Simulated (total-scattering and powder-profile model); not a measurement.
# When intensities mislead: texture in Li₂MnO₂F

Li₂MnO₂F in the monoclinic space group Cc, a = 5.169 Å, b = 8.935 Å, c = 5.161 Å and β = 110.5° (computed by DFT). The lines were simulated for Cu Kα₁ and Kα₂ radiation, once for crystallites that point in all directions alike and once for a sample with a preferred orientation. Lines that stand closer than their width are drawn as one, and each pattern is scaled to its own strongest.

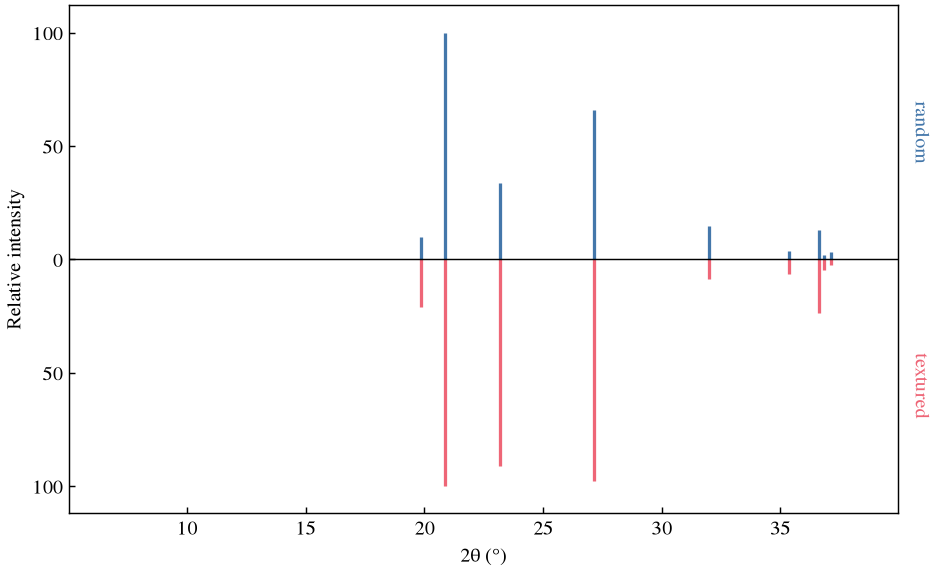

The clearest sign is the peak at 23.2°, (111̄): 33 % of the strongest in the random powder, 91 % in the textured one. The texture follows the March–Dollase function with parameter 1.5, over 1: crystallites lie mostly with (111) planes standing on the sample's surface, as needles do, and reflections of planes near to (111) lose. The structure is taken as given: this run doesn't tell whether it is the form that the compound takes at room conditions.
